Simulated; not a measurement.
# Single-point calculation, with input and output: Ir

Ir (P6₃/mmc, 4 atoms in the cell), computed with DFT, PBE, plane waves, PAW, Ueff = 5 eV on Ir d, no spin polarisation.

The structure was made by swapping elements on the sites of another compound; it need not be a known phase. Figures and captions count atoms from 1; the log counts them from 0 in places.

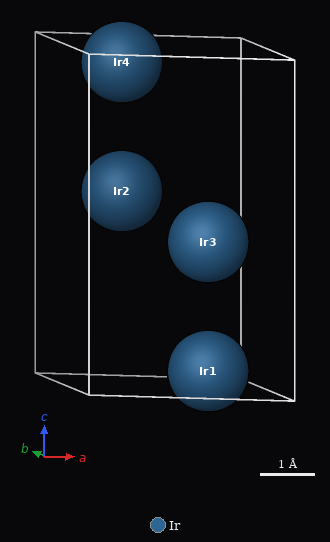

Figure 1. The input geometry (spheres-only view of the cell of the calculation, seen slightly off an axis; atoms are numbered from 1 in the order of the input).

Input:
```yaml
crystal:
  lattice:
    - [3.9653618896, 0.0, 0.0]
    - [-1.9826809448, 3.4341041316, 0.0]
    - [0.0, 0.0, 6.3753133435]
  atoms:
    - { symbol: Ir, position: [0.6666666667, 0.3333333333, 0.0607283348] }
    - { symbol: Ir, position: [0.3333333333, 0.6666666667, 0.5607283348] }
    - { symbol: Ir, position: [0.6666666667, 0.3333333333, 0.4392716652] }
    - { symbol: Ir, position: [0.3333333333, 0.6666666667, 0.9392716652] }
basis:
  ecutwfc: 420
kpoints:
  mp_grid: { grid: [12, 12, 8] }
hamiltonian:
  xc: pbe
  hubbard: { sites: [{ species: Ir, l: d, u_eff: 5.0 }], double_counting: amf }
scf:
  occupations: { method: gaussian, width: 0.1 }
  algorithm: density_mixing
output:
  forces: true
  eigenvalues: true
  stress: true
```

Command:
```bash
dft run input.yaml --threads 1 --pin off --max-ram 2560MiB --backend cpu --events-out ev --progress --plain --runs-dir out
```

The program's output:
```
Ir: projections on atomic orbitals take those of the free atom [Kr 4d10 4f14] 5s2 5p6 5d7 6s2, of charge +0.00 (hamiltonian.pseudopotentials.projection_atoms); the dataset's partial waves leave at most 8.4e-5 of an orbital's norm unspanned inside its sphere
Engine: dft, aarch64-unknown-linux-gnu
Pseudopotentials: kind: paw
Pseudopotential: Ir, paw, valence charge 17, recommended cutoff 420 eV (normal), Ir.paw
Functional definition: PBE
  parameter kappa = 0.804
  parameter beta = 0.06672455060314922
  exchange = pbe_x(kappa = kappa, mu = beta*pi^2/3)
  correlation = pbe_c(beta = beta)
Crystal: 4 atoms, lattice volume = 86.816 Å³
Basis set: ecut = 420 eV, 1725 PW (Γ), exchange–correlation on 54×54×90 points (8 copies of the dense FFT grid, shifted against one another)
Bands: 41, of which v1, the nominal top of the filled ones, is band 34 counted from 1 (33 counted from 0)
Symmetry: 24 space group operations
Space group: P63/mmc (ITA 194), of the structure as read, at distance tolerance 4.4e-5 Å
k-points: 95 of 1152
Non-local potential: Ir, projectors of the file, l = 0: 3, l = 1: 2, l = 2: 2, l = 3: 1
PAW form: soft (Blöchl's): semilocal exchange-correlation on the pseudo side does not see the compensation charge
PAW one-centre angular grid: Ir, 590 points (default); XC on 64 Gauss nodes
Initial density: superposition of atomic densities (chi_scale 0.1, normalization cell)
Initial wavefunctions: pseudopotential atomic-orbital guess
Functional: x = pbe(κ = 0.804, μ = 0.2195149727645171), c = pbe(β = 0.06672455060314922)
iter 1 solved again at ethr=1.19e-3 eV; its pass at ethr=3.10e-3 eV (dr2=8.09e-1 eV) is discarded
SCF iter   1: F=—  HF=-47737.210760 eV  |F-HF|=—  |Δ(HF+E_count)|=         —  Δρ=4.06e-2  dr2=8.28e-1  ethr=1.19e-3  ⟨swp⟩=1.0  Hψ=17801  notcnv=0
preconditioner: auto → LDOS  [metal: Δε(μ)=0.005 eV  Ē_g=5.773 eV  σ=0.100 eV  W_gap=0.03  n_scr=22 (ndim 8)  ℏωp=23.9 eV  f_vac=0.018  D(μ)=6.00/eV (n_scr^D=66)  β→1.0]
SCF iter   2: F=—  HF=-47737.161314 eV  |F-HF|=—  |Δ(HF+E_count)|=   4.94e-2  Δρ=2.08e-2  dr2=1.74e-1  ethr=1.19e-3  ⟨swp⟩=2.0  Hψ=4483  notcnv=0
SCF iter   3: F=—  HF=-47737.180229 eV  |F-HF|=—  |Δ(HF+E_count)|=   1.89e-2  Δρ=1.13e-2  dr2=3.92e-2  ethr=2.56e-4  ⟨swp⟩=1.0  Hψ=4536  notcnv=0
SCF iter   4: F=—  HF=-47737.185538 eV  |F-HF|=—  |Δ(HF+E_count)|=   5.31e-3  Δρ=3.95e-3  dr2=4.14e-3  ethr=5.77e-5  ⟨swp⟩=2.2  Hψ=5310  notcnv=0
SCF iter   5: F=—  HF=-47737.185672 eV  |F-HF|=—  |Δ(HF+E_count)|=   1.34e-4  Δρ=6.09e-4  dr2=9.92e-5  ethr=6.09e-6  ⟨swp⟩=2.2  Hψ=5495  notcnv=0
SCF iter   6: F=—  HF=-47737.185742 eV  |F-HF|=—  |Δ(HF+E_count)|=   6.98e-5  Δρ=2.20e-4  dr2=1.16e-5  ethr=1.46e-7  ⟨swp⟩=2.6  Hψ=6684  notcnv=0  defer=3
SCF iter   7: F=—  HF=-47737.185749 eV  |F-HF|=—  |Δ(HF+E_count)|=   7.00e-6  Δρ=7.51e-5  dr2=1.56e-6  ethr=1.71e-8  ⟨swp⟩=2.4  Hψ=5988  notcnv=0  defer=4
SCF iter   8: F=—  HF=-47737.185749 eV  |F-HF|=—  |Δ(HF+E_count)|=   1.55e-7  Δρ=2.80e-5  dr2=2.10e-7  ethr=2.29e-9  ⟨swp⟩=2.3  Hψ=5991  notcnv=0  defer=7
SCF iter   9: F=-47737.185749 eV  HF=-47737.185749 eV  |F-HF|=1.64e-8  |Δ(HF+E_count)|=   1.32e-8  Δρ=9.76e-6  dr2=3.64e-8  ethr=1.47e-10  ⟨swp⟩=8.2  Hψ=13872  notcnv=0
SCF 1 converged in 9 iterations: F = -47737.185749 eV  dr2 = 3.64e-8
  greatest PAW one-centre occupation: 1.000 electrons in one spin orbital (limit 2), on the Ir atom at site 3 (counted from 0), in its partial waves of l = 0
```

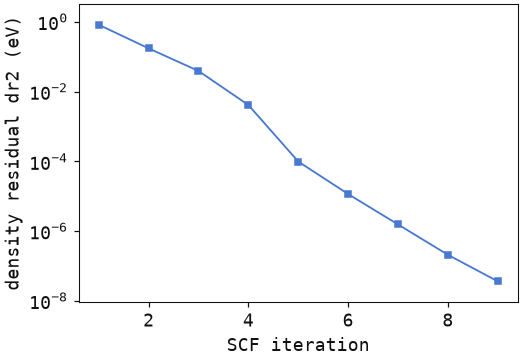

Figure 2. Convergence of the self-consistent field: density residual dr2 against the SCF iteration. The residual falls at every step.

```
SCF converged after 9 iterations
Free energy (F): -47737.185749 eV
Harris-Foulkes:  -47737.185749 eV  (|F-HF|=1.64e-8)
Internal energy: -47737.154427 eV  (E = F + TS)
E sigma→0 (E₀):  -47737.170088 eV
Entropy (-TS):   -0.031322 eV (-7.830 meV/atom)
Fermi energy:    15.274292 eV
--- Per-component energies (eV) ---
  E_band       = -1033.611281
  E_kinetic    = 2478.572591
  E_local      = -7372.382274  (includes V_loc(G=0)·N_el)
  E_nonlocal   = 298.001865
  E_hartree    = 2841.045208
  E_xc         = -1063.559982
  E_vxc        = -1188.901595  (∫ρ·V_xc dr)
  E_hubbard    = -0.392234  (on-site DFT+U / exact-exchange correction)
  E_vhub       = -0.784463  (the Hubbard potential's part of the band-sum identity)
  E_paw        = -36895.246498  (= ΣΔE_a)
  E_vpaw       = -930.206411  (= ΣTr[D̂ρ^β])
  E_aug_tail   = 0.000234  (compensation charges beyond the density's cutoff)
  E_ewald      = -8023.193336
  E_smearing   = -0.031322  (= −TS)
  E_closure    = 0.000000  (closes the sum)
  Σ components = -47737.185749   (vs F -47737.185749, Δ=0.00e0)
DFT+U double counting: amf (around mean field; hamiltonian.hubbard.double_counting)
--- Forces (eV/Å), atoms counted from 1 ---
  atom   1  Ir     0.00000000     0.00000000    -0.07879742
  atom   2  Ir     0.00000000    -0.00000000    -0.07879742
  atom   3  Ir    -0.00000000     0.00000000     0.07879742
  atom   4  Ir    -0.00000000    -0.00000000     0.07879742
  max |Σ_I F_I| component: 1.39e-17 eV/Å
--- Stress (GPa, compression-positive) ---
        1.350402       0.000000       0.000000
        0.000000       1.350402       0.000000
        0.000000       0.000000       1.166021
  P = ⅓ Tr σ = 1.2889 GPa (12.889 kbar)
--- Band table (eV; the first three rows and the last of 95) ---
  k-point 0: bands = ["-77.6249", "-77.5728", "-77.4751", "-77.4252", "-34.8195", "-34.8195", "-34.7522", "-34.7522", "-34.7295", "-34.7214", "-34.0968", "-34.0838", "-34.0838", "-34.0779", "-34.0158", "-34.0158", "7.2514", "9.5348", "9.5348", "9.5418", "10.3996", "10.3996", "10.5398", "10.7295", "10.8720", "10.8720", "11.3318", "11.3318", "13.3632", "13.3984", "13.3984", "13.6797", "13.6797", "14.1144", "15.6554", "15.6554", "15.7621", "15.7621", "17.2113", "23.6185", "23.6185"]
  k-point 1: bands = ["-77.6234", "-77.5758", "-77.4722", "-77.4266", "-34.8172", "-34.8172", "-34.7550", "-34.7550", "-34.7289", "-34.7214", "-34.0963", "-34.0810", "-34.0810", "-34.0789", "-34.0182", "-34.0182", "7.3226", "9.4275", "9.5730", "9.5730", "10.4181", "10.4181", "10.5948", "10.7455", "10.8127", "10.8127", "11.2852", "11.2852", "13.2463", "13.4403", "13.4403", "13.7069", "13.7069", "14.0059", "15.6417", "15.6417", "15.7463", "15.7463", "17.5467", "23.7384", "23.7384"]
  k-point 2: bands = ["-77.6191", "-77.5834", "-77.4648", "-77.4307", "-34.8104", "-34.8104", "-34.7628", "-34.7628", "-34.7274", "-34.7216", "-34.0949", "-34.0815", "-34.0730", "-34.0730", "-34.0250", "-34.0250", "7.5304", "9.1264", "9.6846", "9.6846", "10.4412", "10.4412", "10.6883", "10.6883", "10.7165", "10.7883", "11.1624", "11.1624", "13.0385", "13.5461", "13.5461", "13.7225", "13.7632", "13.7632", "15.6120", "15.6120", "15.7040", "15.7040", "18.4102", "23.6079", "24.0871"]
  k-point 94: bands = ["-77.5489", "-77.5489", "-77.4988", "-77.4988", "-34.8882", "-34.8882", "-34.8316", "-34.8316", "-34.5647", "-34.5647", "-34.2786", "-34.2786", "-33.9788", "-33.9788", "-33.9486", "-33.9486", "9.7172", "9.7172", "10.0927", "10.0927", "10.6192", "10.6192", "10.6315", "10.6315", "10.8322", "10.8322", "11.0092", "11.0092", "12.9004", "12.9004", "12.9309", "12.9309", "15.6334", "15.6334", "15.7272", "15.7272", "16.0988", "16.0988", "17.2697", "17.2697", "18.1837"]
Occupation matrices written to [file]
```

Summary:

```tsv
quantity	value
outcome	converged
space group (tolerance 0.01 Å)	P6₃/mmc (194)
electrons treated	68
free energy	−47737.1857 eV
Fermi energy	15.274 eV
gap on the k-point mesh	none (metallic)
pressure	1.29 GPa
largest force (length of the vector)	0.079 eV/Å
hardware	1 thread of Arm Neoverse V2, 24 GiB of memory available, shared host
wall time	18 s
peak memory	0.67 GiB
```

Notes:

Settings chosen away from the usual ones: scf.algorithm set to density_mixing; hamiltonian.hubbard set to {"sites": [{"species": "Ir", "l": "d", "u_eff": 5.0}], "double_counting": "amf"}. Spin–orbit coupling is left out, which matters for Ir.
